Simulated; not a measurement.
# Mo₂C: electron–phonon coupling and the meshes behind it

Mo₂C, orthorhombic, space group Pbcn (No. 60); a = 4.714 Å, b = 5.998 Å and c = 5.175 Å. Computed with PBEsol. λ is the coupling constant of electrons and phonons, and the mesh of the coupling is the one on which the scattering of electrons was summed.

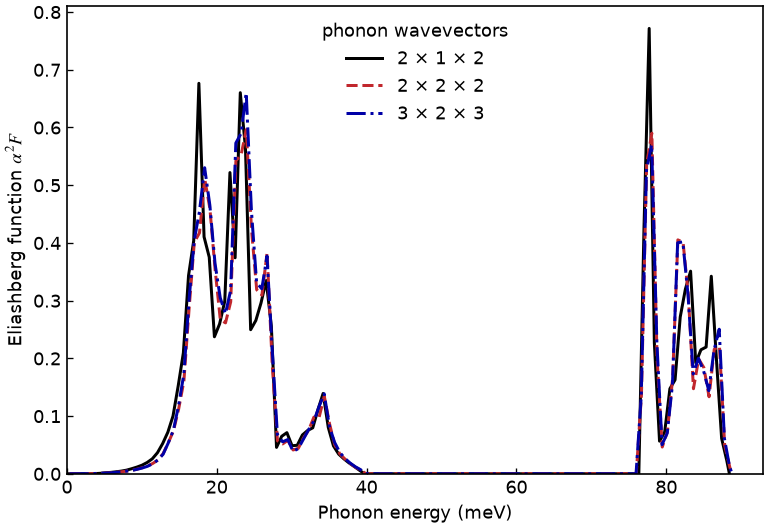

| phonon wavevectors | k-points | mesh of the coupling | λ | mean resistivity at 300 K (μΩ cm) |
| --- | --- | --- | --- | --- |
| 2 × 1 × 2 | 6 × 4 × 4 | 8 × 8 × 8 | 0.616 | 31.1 |
| 2 × 2 × 2 | 6 × 4 × 6 | 8 × 8 × 8 | 0.593 | 29.9 |
| 3 × 2 × 3 | 9 × 6 × 6 | 12 × 8 × 12 | 0.620 | 31.8 |

From the coarsest to the finest set of meshes λ goes from 0.616 to 0.620; the last step changes it by 4.7 %. The table tells which of the meshes change from run to run. Halving the mesh of the coupling within the last run changes λ by 7 %, so it is settled no better than that. How far the last value still is from that of endlessly fine meshes can't be read off these runs.

Measured cost of the runs behind these results (DFPT phonons and electron-phonon coupling, PBEsol, Mo2C, 12 atoms, cutoff 420 eV), all on 1 × NVIDIA GB200 (shared by up to 2 runs) with 16 threads of Arm Neoverse V2, shared host:

| k-mesh | q-mesh | dense mesh | wall time |
| --- | --- | --- | --- |
| 6×4×4 | 2×1×2 | 8×8×8 | 2.2 min |
| 6×4×6 | 2×2×2 | 8×8×8 | 3.9 min |
| 9×6×6 | 3×2×3 | 12×8×12 | 9.6 min |
